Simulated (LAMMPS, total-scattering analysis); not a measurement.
## Mo33V43Cr24: melt, cool and scatter

Aim: a model of Mo33V43Cr24 on cooling, with the X-ray and neutron patterns it would give.

Method: classical molecular dynamics (LAMMPS) with the 2NN MEAM potential (Wang, Kwon, Kim and Lee, npj Comput. Mater. 9, 60 (2023)). Composition: Mo 33.1, V 42.6, Cr 24.3 atom %; 399 atoms.

## The run

The step of 2 fs has to resolve the fastest vibration, that of the lightest atoms and stiffest bonds. The random start is relaxed with capped moves and melted at fixed volume, so that it is forgotten as far as a few ps allow.

Contents of in.lmp:

```
# melt and quench of Mo33V43Cr24
units metal
atom_style atomic
boundary p p p
region box block 0 18.3617 0 18.3617 0 18.3617
create_box 3 box
mass 1 95.9500   # Mo
mass 2 50.9415   # V
mass 3 51.9961   # Cr
create_atoms 1 random 132 5580 NULL overlap 1.8 maxtry 2000
create_atoms 2 random 170 5587 NULL overlap 1.8 maxtry 2000
create_atoms 3 random 97 5594 NULL overlap 1.8 maxtry 2000
pair_style meam
pair_coeff * * library_2nn.meam Mo Co Ni V Fe Al Cr MoCoNiVFeAlCr_2nn.meam Mo V Cr
neigh_modify delay 0 every 1 check yes
thermo_style custom step time temp pe press density
thermo_modify norm yes
timestep 0.002
thermo 100
minimize 1e-4 1e-4 200 2000
reset_timestep 0
velocity all create 3910 5581 mom yes dist gaussian
fix lim all nve/limit 0.05
fix lan all langevin 3910 3910 0.2 5582 zero yes
thermo 500
run 1000 post no
unfix lim
unfix lan
thermo 1333
fix md all nvt temp 3910 3910 0.2
run 4000 post no
unfix md
thermo 440
fix md all npt temp 3910 3030 0.2 iso 0 0 2
run 2200 post no
unfix md
thermo 1250
fix md all npt temp 3030 3030 0.2 iso 0 0 2
run 2500 post no
unfix md
print "== production at 3030 K"
dump d all custom 200 s0.traj id type xu yu zu
dump_modify d sort id format float %.3f
thermo 100
fix md all npt temp 3030 3030 0.2 iso 0 0 2
run 4000 post no
unfix md
undump d
[... 1 more blocks of the same form, at 1560 K ...]
thermo 630
fix md all npt temp 1560 300 0.2 iso 0 0 2
run 3150 post no
unfix md
thermo 1250
fix md all npt temp 300 300 0.2 iso 0 0 2
run 2500 post no
unfix md
print "== production at 300 K"
dump d all custom 200 s2.traj id type xu yu zu
dump_modify d sort id format float %.3f
thermo 100
fix md all npt temp 300 300 0.2 iso 0 0 2
run 4000 post no
unfix md
undump d
```

```console
$ lmp -in in.lmp -log none -nocite
```

```text
[a thinned log: between the lines shown up to 5 are left out unmarked, longer gaps are marked]
LAMMPS (22 Jul 2025 - Update 4)
Created orthogonal box = (0 0 0) to (18.3617 18.3617 18.3617)
Created 132 atoms
Created 170 atoms
Created 97 atoms
   Step          Time           Temp          PotEng         Press         Density
         0   0              0             -1.131194       1281122.7      6.860025
       100   0.2            0             -5.2715093     -107273.68      6.860025
       102   0.204          0             -5.2724658     -107724.09      6.860025
Loop time of 0.704588 s on 1 MPI rank(s) for 102 steps with 399 atoms
Minimization stats:
  Stopping criterion = energy tolerance
  Energy initial, next-to-last, final =
     -1.13119404403243  -5.27205084293296  -5.27246578623692
   Step          Time           Temp          PotEng         Press         Density
[... 7 lines left out ...]
      2666   5.332          4217.712      -4.7992459      86751.969      6.860025
[... 7 lines left out ...]
      6160   12.32          3558.9206     -4.7481085      348.8753       6.3753191
[... 7 lines left out ...]
      8750   17.5           2868.5        -4.8169711      12836.37       6.5994605
== production at 3030 K (one thermo line in eight is kept)
     12100   24.2           3085.5116     -4.8852785      5339.0036      6.645587
[... 7 lines left out ...]
     15435   30.87          2361.8995     -4.9851014      350.1268       6.8159802
[... 7 lines left out ...]
     18750   37.5           1608.9292     -5.1584683     -1728.9797      7.105504
== production at 1560 K (one thermo line in eight is kept)
     22200   44.4           1705.4609     -5.1597869     -18922.645      7.0310648
[... 7 lines left out ...]
     25200   50.4           1061.5149     -5.2364087      7571.0901      7.2587736
[... 7 lines left out ...]
     28750   57.5           295.53985     -5.3542978      5112.5514      7.4349904
     29525   59.05          319.89224     -5.3518136     -1825.6473      7.4106526
Loop time of 15.1864 s on 1 MPI rank(s) for 2500 steps with 399 atoms
== production at 300 K (one thermo line in eight is kept)
   Step          Time           Temp          PotEng         Press         Density
     29525   59.05          319.89224     -5.3518136     -1825.6473      7.4106526
     30300   60.6           329.27063     -5.3521255     -990.02094      7.4090873
     31100   62.2           297.16583     -5.3545272     -5528.4525      7.396516
     31900   63.8           315.3987      -5.3533133      4692.5225      7.4380517
     32700   65.4           314.40109     -5.3543953     -7991.8673      7.3848508
     33500   67             320.10463     -5.3520793      4733.1195      7.4317887
Loop time of 24.2383 s on 1 MPI rank(s) for 4000 steps with 399 atoms
```

Run time: 3.1 min on 1 thread of Arm Neoverse V2, with other jobs on the host, peak memory 0.1 GiB.

## Analysis

The totals are in Faber–Ziman form. Below 4 Å⁻¹ the partials are summed on the cell's own reciprocal vectors (from 0.34 Å⁻¹) and folded with a Gaussian of σ = 0.07 Å⁻¹; above it they are transforms of g(r) out to 12.6 Å, tapered over the last 40 %. X-rays take neutral-atom form factors, neutrons coherent lengths (Mo 6.715, V -0.443, Cr 3.635 fm). G(r) = 4πrρ₀[g(r) − 1] carries the resolution of a Lorch-windowed transform up to 25 Å⁻¹. The patterns are simulated, not measured. The potential was fitted to solid alloys and has no magnetism. The cell is small: beyond half the box only the part of each shell inside it is counted, and low-Q values rest on few vectors. Each stop is averaged over 20 frames.

| T (K) | state | density (g/cm³) | first clear X-ray maximum (Å⁻¹) | its height (X-ray) | first clear neutron maximum (Å⁻¹) | its height (neutron) | Cr–Cr (Å) | Cr around Cr | V–Cr (Å) | held | D over the elements, rough (10⁻⁹ m²/s) |
| --- | --- | --- | --- | --- | --- | --- | --- | --- | --- | --- | --- |
| 3030 | liquid | 6.768 | 2.80 | 2.33 | 2.79 | 2.57 | 2.59 | 2.90 | 2.65 | pressure | 6.2 to 9.6 |
| 1560 | viscous | 7.312 | 2.86 | 3.38 | 2.85 | 3.73 | 2.52 | 3.14 | 2.57 | pressure | 0.42 to 0.77 |
| 300 | rigid | 7.642 | 2.92 | 3.86 | 2.90 | 4.10 | 2.59 | 3.23 | 2.56 | pressure | - |

neutron S(Q):

```tsv
Q (Å⁻¹)	3030 K	1560 K	300 K
0.8	0.05	-0.34	-0.47
1.1	0.11	-0.13	-0.11
1.4	0.01	0.21	0.16
1.7	-0.07	-0.02	-0.12
2.0	0.12	0.06	0.04
2.3	0.62	0.21	-0.02
2.6	1.97	1.54	1.40
2.9	2.37	3.56	4.10
3.2	1.15	1.00	1.16
3.5	0.60	0.41	0.18
3.8	0.53	0.35	0.14
4.1	0.61	0.48	0.31
4.4	0.90	0.84	0.72
4.7	1.16	1.37	1.59
5.0	1.26	1.46	1.73
5.3	1.19	1.15	1.03
5.6	1.05	1.05	1.03
5.9	0.93	0.88	0.92
6.2	0.87	0.74	0.57
6.5	0.89	0.82	0.68
6.8	0.97	0.99	1.07
7.1	1.02	1.14	1.30
7.4	1.06	1.15	1.25
7.7	1.07	1.05	1.05
8.0	1.02	0.98	0.91
8.3	0.99	0.94	0.84
8.6	0.98	0.93	0.93
8.9	0.96	0.96	0.96
```

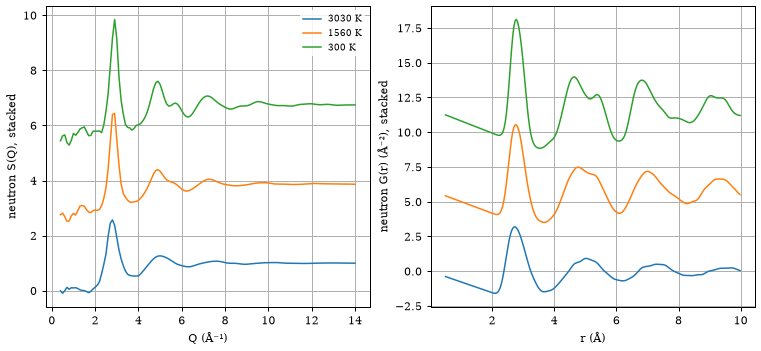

S(Q) and G(r) at each stop.

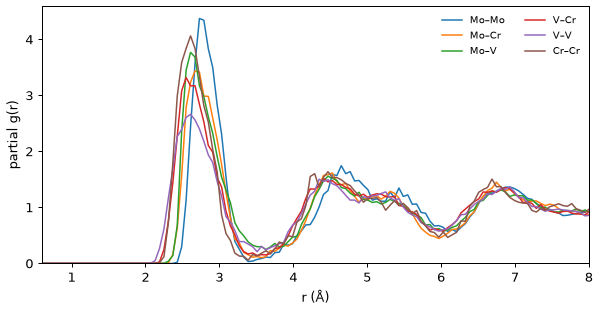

Partial pair functions at the last stop.

At 300 K the maxima of S(Q), Q in Å⁻¹ (height), are X-ray: 2.92 (3.86), 4.91 (1.72), 5.74 (1.12), 7.28 (1.23); neutron: 2.90 (4.10), 4.88 (1.85), 5.70 (1.06), 7.19 (1.32). Its shells:

```csv
pair,first peak (Å),g there,first minimum (Å),g there,neighbours,X-ray weight (f = Z),neutron weight
V–Cr,2.56,3.3,3.58,0.15,"3.1 Cr per V, 5.5 V per Cr",0.13,-0.04
Cr–Cr,2.59,4.0,3.38,0.11,3.2,0.04,0.09
Mo–V,2.63,3.8,3.62,0.29,"6.1 V per Mo, 4.7 Mo per V",0.31,-0.10
V–V,2.63,2.7,3.58,0.26,5.2,0.11,0.00
Mo–Cr,2.70,3.5,3.54,0.12,"3.1 Cr per Mo, 4.3 Mo per Cr",0.19,0.46
Mo–Mo,2.76,4.4,3.46,0.06,4.4,0.22,0.58
```

Bonded neighbours (only these pairs count: cutoffs Mo–Mo 3.46 Å, Mo–V 3.62 Å, Mo–Cr 3.54 Å, V–V 3.58 Å, V–Cr 3.58 Å, Cr–Cr 3.38 Å): Mo: 11 0.8 %, 12 7.9 %, 13 35 %, 14 37 %, 15 18 %, 16 1.1 %; V: 11 1.5 %, 12 27 %, 13 40 %, 14 23 %, 15 7.4 %; Cr: 11 2.0 %, 12 33 %, 13 36 %, 14 21 %, 15 7.2 %. For Mo–V and V–V g doesn't fall to zero at the cutoff, so those shares hang on where it is put. Bond angles peak at 58°. These counts come from 15 frames.

The tapered transform alone would put 3.89 at the neutron maximum of 2.90 Å⁻¹, where the reciprocal vectors give 4.10: a cut in r lowers sharp peaks, which is why the direct sum is used there.

**Reading.** From 3030 to 300 K the sample goes from a liquid to rigid on the time of the run, and the density goes from 6.768 to 7.642 g/cm³. The first Cr–Cr shell holds 3.2 Cr at 2.59 Å. The first V–Cr shell holds 3.1 Cr at 2.56 Å. With 13.3 neighbours, Q₁r₁ = 7.9 (Q₁ = 2.92 Å⁻¹, r₁ = 2.72 Å from G(r)) and Q₂/Q₁ = 1.68 this is dense packing: simple liquids give about 7.7 and 1.85. The quench is many orders of magnitude faster than melt spinning, so the glass is little relaxed.

[Logs are printed without paths, hosts, clocks, repeated set-up lines and the standing remarks that a program may print on its own settings, such as how far it seeks lower states.]
